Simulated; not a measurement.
**Run report: C$_{12}$N, single-point calculation (part 1 of 2)**

System: C$_{12}$N (slab, 26 atoms in the cell).
Method: DFT PBE, scalar-relativistic, plane waves, PAW, PAW set soft_1, no spin polarisation.

The structure derives from an entry of the Crystallography Open Database. Figures and captions count atoms from 1; the log counts them from 0 in places.

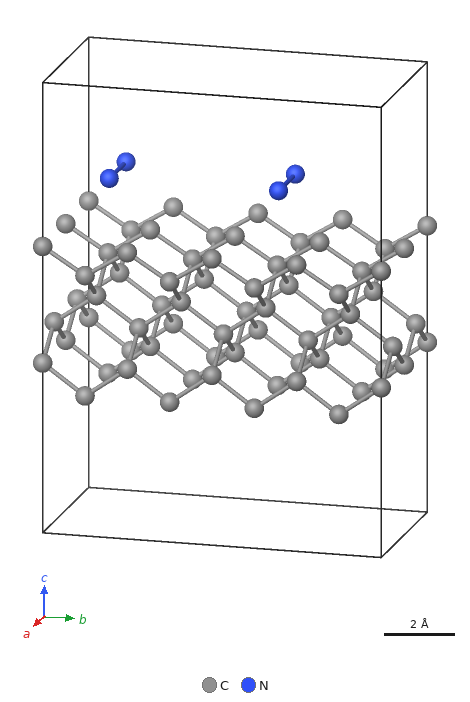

**Figure 1.** The structure as given in the input (ball-and-stick view of the 1 × 2 repeat of the cell, with the vacuum cut short, seen slightly off an axis). An atom can appear more than once, as a periodic image. Near neighbours in the periodic cell (some may lie outside the picture): C has 2 C at 1.48 to 1.55 Å; C has 4 C at 1.48 to 1.57 Å; N has 1 N at 1.85 Å.

### The input
```yaml
crystal:
  lattice:
    - [5.0509324483, 0.0, 0.0]
    - [0.0, 5.0509324483, 0.0]
    - [0.0, 0.0, 22.375493353]
  atoms:
    - { symbol: C, position: [0.0, 0.25, 0.178767008] }
    - { symbol: C, position: [0.0, 0.75, 0.178767008] }
    - { symbol: C, position: [0.5, 0.25, 0.178767008] }
    - { symbol: C, position: [0.5, 0.75, 0.178767008] }
    - { symbol: C, position: [0.0, 0.0, 0.218671699] }
    - { symbol: C, position: [0.0, 0.5, 0.218671699] }
    - { symbol: C, position: [0.5, 0.0, 0.218671699] }
    - { symbol: C, position: [0.5, 0.5, 0.218671699] }
    - { symbol: C, position: [0.25, 0.0, 0.2585763899] }
    - { symbol: C, position: [0.25, 0.5, 0.2585763899] }
    - { symbol: C, position: [0.75, 0.0, 0.2585763899] }
    - { symbol: C, position: [0.75, 0.5, 0.2585763899] }
    - { symbol: C, position: [0.25, 0.25, 0.2976014419] }
    - { symbol: C, position: [0.25, 0.75, 0.2976014419] }
    - { symbol: C, position: [0.75, 0.25, 0.2976014419] }
    - { symbol: C, position: [0.75, 0.75, 0.2976014419] }
    - { symbol: C, position: [0.0, 0.25, 0.3394883053] }
    - { symbol: C, position: [0.0, 0.75, 0.3394883053] }
    - { symbol: C, position: [0.5, 0.25, 0.3394883053] }
    - { symbol: C, position: [0.5, 0.75, 0.3394883053] }
    - { symbol: C, position: [0.0, 0.0, 0.3743154719] }
    - { symbol: C, position: [0.0, 0.5, 0.3743154719] }
    - { symbol: C, position: [0.5, 0.0, 0.3743154719] }
    - { symbol: C, position: [0.5, 0.5, 0.3743154719] }
    - { symbol: "N", position: [0.5673604558, 0.375, 0.4672743161] }
    - { symbol: "N", position: [0.9326395442, 0.375, 0.4672743161] }
basis:
  ecutwfc: 420
kpoints:
  mp_grid: { grid: [5, 5, 1] }
hamiltonian:
  xc: pbe
  pseudopotentials: { kind: paw, paw: { folder: soft_1 } }
scf:
  occupations: { method: gaussian, width: 0.05 }
output:
  forces: true
  eigenvalues: true
  write_density: true
  write_potential: true
  elf: true
  volumetric_format: npy
efield:
  axis: 3
  dipole_correction: true
  ramp_width: 0.04
```

Run on 2 threads of Arm Neoverse N1, 98 GiB of memory available, shared host.

Command:
```bash
dft run input.yaml --threads 2 --pin off --max-ram 6144MiB --backend cpu --events-out ev --progress --plain --runs-dir out
```

### Log
```
Engine: dft, aarch64-unknown-linux-gnu
Pseudopotentials: kind: paw
Pseudopotential: C, paw, valence charge 4, recommended cutoff 420 eV (normal), [file]
Pseudopotential: N, paw, valence charge 5, recommended cutoff 420 eV (normal), [file]
Functional definition: PBE
  parameter kappa = 0.804
  parameter beta = 0.06672455060314922
  exchange = pbe_x(kappa = kappa, mu = beta*pi^2/3)
  correlation = pbe_c(beta = beta)
Crystal: 26 atoms, lattice volume = 570.842 Å³
Basis set: ecut = 420 eV, 11159 PW (Γ), exchange–correlation on 72×72×300 points (8 copies of the dense FFT grid, shifted against one another)
Bands: 79, of which v1, the nominal top of the filled ones, is band 53 counted from 1 (52 counted from 0)
Symmetry: 2 space group operations
Space group: Pm (ITA 6), of the structure as read, at distance tolerance 8.3e-5 Å
k-points: 9 of 25 (time reversal used)
Non-local potential: C, projectors of the file, l = 0: 2, l = 1: 2, l = 2: 1
Non-local potential: N, projectors of the file, l = 0: 2, l = 1: 2, l = 2: 1
PAW form: soft (Blöchl's): semilocal exchange-correlation on the pseudo side does not see the compensation charge
PAW one-centre angular grid: C, 110 points (default); XC on 64 Gauss nodes
PAW one-centre angular grid: N, 110 points (default); XC on 64 Gauss nodes
Initial wavefunctions: pseudopotential atomic-orbital guess
Functional: x = pbe(κ = 0.804, μ = 0.2195149727645171), c = pbe(β = 0.06672455060314922)
SCF iter   1: F=—  HF=-6759.418306 eV  |F-HF|=—  |Δ(HF+E_count)|=         —  Δρ=6.84e-2  dr2=3.43e1  ethr=3.10e-3  p=-0.000 e·Å  D=-1.07e-8 V/Å  ΔV_dip=0.00 eV  dr2_dipole=5.95e0  V_vac-E_F(+/−)=8.09/8.09 eV  ⟨swp⟩=7.3  Hψ=3610  notcnv=0  defer=78
efield: sawtooth ramp at fractional position 0.8030 (placed from the atoms, in the widest stretch of the axis that holds none; the zero of the levels goes with the place), width 0.0400; the density the first Hamiltonian is built on has a dipole p = -0.000 e·Å; the dipole correction subtracts the counter field D = -1.07e-8 V/Å, which shifts the + side's vacuum level by +0.00 eV against the − side's; the planar-averaged density in the ramp window peaks in size at 4.4e-7 e/Å³
preconditioner: auto → LDOS  [metal: Δε(μ)=0.007 eV  Ē_g=13.750 eV  σ=0.050 eV  W_gap=0.07  n_scr=86 (ndim 8)  ℏωp=16.0 eV  f_vac=0.603  D(μ)=15.15/eV (n_scr^D=102)  β→1.0]
SCF iter   2: F=—  HF=-6753.696528 eV  |F-HF|=—  |Δ(HF+E_count)|=    5.72e0  Δρ=2.17e-2  dr2=2.82e0  ethr=3.10e-3  p=-0.005 e·Å  D=-1.44e-3 V/Å  ΔV_dip=0.03 eV  dr2_dipole=3.12e-1  V_vac-E_F(+/−)=7.70/7.67 eV  ⟨swp⟩=3.7  Hψ=1720  notcnv=0  defer=150
SCF iter   3: F=—  HF=-6753.594076 eV  |F-HF|=—  |Δ(HF+E_count)|=   1.02e-1  Δρ=7.75e-3  dr2=4.08e-1  ethr=2.66e-3  p=0.031 e·Å  D=9.71e-3 V/Å  ΔV_dip=-0.22 eV  dr2_dipole=5.60e-4  V_vac-E_F(+/−)=7.34/7.56 eV  ⟨swp⟩=2.0  Hψ=1250  notcnv=0  defer=177
SCF iter   4: F=—  HF=-6753.525309 eV  |F-HF|=—  |Δ(HF+E_count)|=   6.88e-2  Δρ=2.19e-3  dr2=7.19e-2  ethr=3.85e-4  p=0.048 e·Å  D=1.53e-2 V/Å  ΔV_dip=-0.34 eV  dr2_dipole=2.70e-3  V_vac-E_F(+/−)=7.23/7.57 eV  ⟨swp⟩=2.2  Hψ=1052  notcnv=0  defer=177
SCF iter   5: F=—  HF=-6753.519078 eV  |F-HF|=—  |Δ(HF+E_count)|=   6.23e-3  Δρ=8.19e-4  dr2=1.11e-2  ethr=6.78e-5  p=0.055 e·Å  D=1.74e-2 V/Å  ΔV_dip=-0.39 eV  dr2_dipole=4.47e-4  V_vac-E_F(+/−)=7.15/7.54 eV  ⟨swp⟩=2.0  Hψ=1039  notcnv=0  defer=177
SCF iter   6: F=—  HF=-6753.518133 eV  |F-HF|=—  |Δ(HF+E_count)|=   9.44e-4  Δρ=2.89e-4  dr2=8.34e-4  ethr=1.04e-5  p=0.059 e·Å  D=1.87e-2 V/Å  ΔV_dip=-0.42 eV  dr2_dipole=1.65e-6  V_vac-E_F(+/−)=7.11/7.53 eV  ⟨swp⟩=2.0  Hψ=927  notcnv=0  defer=177
SCF iter   7: F=—  HF=-6753.518144 eV  |F-HF|=—  |Δ(HF+E_count)|=   1.06e-5  Δρ=1.17e-4  dr2=1.51e-4  ethr=7.87e-7  p=0.059 e·Å  D=1.88e-2 V/Å  ΔV_dip=-0.42 eV  dr2_dipole=7.60e-6  V_vac-E_F(+/−)=7.11/7.53 eV  ⟨swp⟩=2.1  Hψ=1035  notcnv=0  defer=177
SCF iter   8: F=—  HF=-6753.518181 eV  |F-HF|=—  |Δ(HF+E_count)|=   3.67e-5  Δρ=5.86e-5  dr2=4.79e-5  ethr=1.43e-7  p=0.059 e·Å  D=1.87e-2 V/Å  ΔV_dip=-0.42 eV  dr2_dipole=3.19e-6  V_vac-E_F(+/−)=7.11/7.53 eV  ⟨swp⟩=2.8  Hψ=998  notcnv=0  defer=177
SCF iter   9: F=—  HF=-6753.518433 eV  |F-HF|=—  |Δ(HF+E_count)|=   2.53e-4  Δρ=2.93e-5  dr2=9.76e-6  ethr=4.51e-8  p=0.059 e·Å  D=1.86e-2 V/Å  ΔV_dip=-0.42 eV  dr2_dipole=5.32e-8  V_vac-E_F(+/−)=7.11/7.53 eV  ⟨swp⟩=1.9  Hψ=770  notcnv=0  defer=177
SCF iter  10: F=—  HF=-6753.518436 eV  |F-HF|=—  |Δ(HF+E_count)|=   2.48e-6  Δρ=1.32e-5  dr2=1.61e-6  ethr=9.20e-9  p=0.059 e·Å  D=1.86e-2 V/Å  ΔV_dip=-0.42 eV  dr2_dipole=4.07e-8  V_vac-E_F(+/−)=7.11/7.53 eV  ⟨swp⟩=2.6  Hψ=987  notcnv=0  defer=177
SCF iter  11: F=—  HF=-6753.518437 eV  |F-HF|=—  |Δ(HF+E_count)|=   1.17e-6  Δρ=6.05e-6  dr2=4.14e-7  ethr=1.51e-9  p=0.059 e·Å  D=1.86e-2 V/Å  ΔV_dip=-0.42 eV  dr2_dipole=1.50e-9  V_vac-E_F(+/−)=7.11/7.53 eV  ⟨swp⟩=2.2  Hψ=932  notcnv=0  defer=177
SCF iter  12: F=-6753.518438 eV  HF=-6753.518437 eV  |F-HF|=1.28e-7  |Δ(HF+E_count)|=   4.59e-7  Δρ=1.68e-6  dr2=2.31e-8  ethr=9.43e-11  p=0.059 e·Å  D=1.86e-2 V/Å  ΔV_dip=-0.42 eV  dr2_dipole=1.20e-9  V_vac-E_F(+/−)=7.11/7.53 eV  ⟨swp⟩=44.3  Hψ=9981  notcnv=0
SCF 1 converged in 12 iterations: F = -6753.518438 eV  dr2 = 2.31e-8
  greatest PAW one-centre occupation: 0.852 electrons in one spin orbital (limit 2), on the N atom at site 25 (counted from 0), in its partial waves of l = 0
```

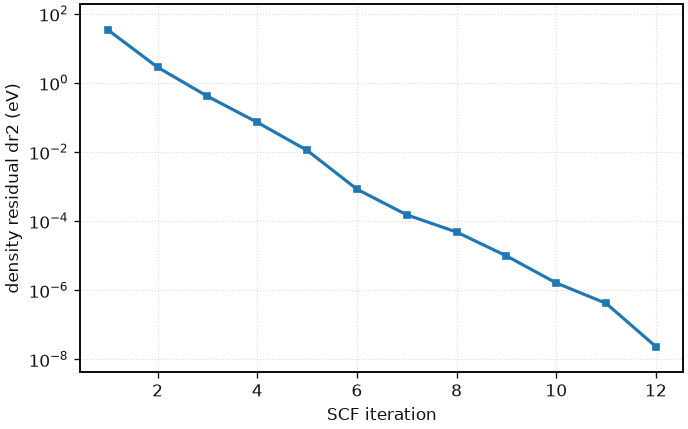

**Figure 2.** Convergence of the self-consistent field: density residual dr2 against the SCF iteration. The residual falls at every step.

```
WARN: The output density's exchange-correlation potential varies sharply where the density is thin. Do not read a vacuum level from v_tot or v_xc, or from such a field of the output density. On a cell that repeats whose density bears no net charge and no dipole along the vacuum's axis use v_es (v_loc + v_h of the components); under efield.dipole_correction with no amplitude use v_es + v_field, which holds any external_charges[].barrier, or the levels of the report's work_function block, which leave it out; under a non-zero efield.amplitude the vacuum is tilted and has no level; on a cell that repeats and bears such a dipole with no correction it is tilted too, and efield.dipole_correction with no amplitude gives each side of its ramp a level where efield: is served; in a cell that repeats whose density bears a net charge (total_charge, or a fill off its count) it is curved and has none; of a slab under crystal.periodic whose density bears no net charge use v_es, which has a level on each side, short of where the two are joined; of another it falls or rises all the way out and has none; of a slab beside external_charges read slab_vacuum_level instead, which it has where they leave it neutral. The grid or the basis barely resolves most such structure, and the values can differ between equally converged runs; as a rule a tighter scf.convergence.dr2_threshold does not remove it. Where the density itself ripples (under the LDA too) a higher basis.ecutwfc lessens it. The files hold the spikes' plane waves up to the density's cutoff. Files: v_tot_of_output_density and the like, and their columns of v_z.tsv (output.write_potential); v_xc_of_output_density and the like, and their columns of v_comp_z.tsv (output.write_potential_components). Measured: with its Gaussian average of σ = 0.25 Å subtracted twice, the exchange-correlation potential is over 0.1 eV at 375 of the grid points where the equally averaged density (valence and model cores) is under 1e-3 e/Å³, and 0.644 eV at the most among them, at an averaged density of 8.7e-4 e/Å³. The input density's (outcome.potential() and, of a run that writes arrays, v_tot and v_xc) is over 0.1 eV, so measured, at 435 points of its own thin density, 0.642 eV at the most. See output.write_potential in the manual, Limitations
SCF converged after 12 iterations
Free energy (F): -6753.518438 eV
Harris-Foulkes:  -6753.518437 eV  (|F-HF|=1.28e-7)
Internal energy: -6753.502909 eV  (E = F + TS)
E sigma→0 (E₀):  -6753.510673 eV
Entropy (-TS):   -0.015529 eV (-0.597 meV/atom)
Fermi energy:    -1.948092 eV
Dipole field:    D = 0.018596 V/Å  (p = 0.058664 e·Å, saw-weighted, corrected)
Work function:   Φ+ = 7.1127 eV   Φ− = 7.5288 eV
Levels:          The Fermi level and band energies are counted from a zero that moves with the ramp; work functions are not
--- Per-component energies (eV) ---
  E_band       = -1052.130982
  E_kinetic    = 2288.903254
  E_local      = -76141.163035  (includes V_loc(G=0)·N_el)
  E_nonlocal   = 634.359636
  E_hartree    = 36943.303997
  E_xc         = -1224.068795
  E_vxc        = -1510.876859  (∫ρ·V_xc dr)
  E_paw        = -2643.257710  (= ΣΔE_a)
  E_vpaw       = -211.182692  (= ΣTr[D̂ρ^β])
  E_aug_tail   = 0.001804  (compensation charges beyond the density's cutoff)
  E_efield     = 0.000545  (sawtooth field / dipole correction)
  E_vefield    = 1.203069  (∫n·V_field dr)
  E_ewald      = 33388.417393
  E_smearing   = -0.015529  (= −TS)
  E_closure    = 0.000000  (closes the sum)
  Σ components = -6753.518438   (vs F -6753.518438, Δ=0.00e0)
```

Run time: the PBE single point behind this (26 atoms in its input) needed 66 s of wall time on 2 threads of Arm Neoverse N1. The machine was shared with other jobs. The program was a development build.
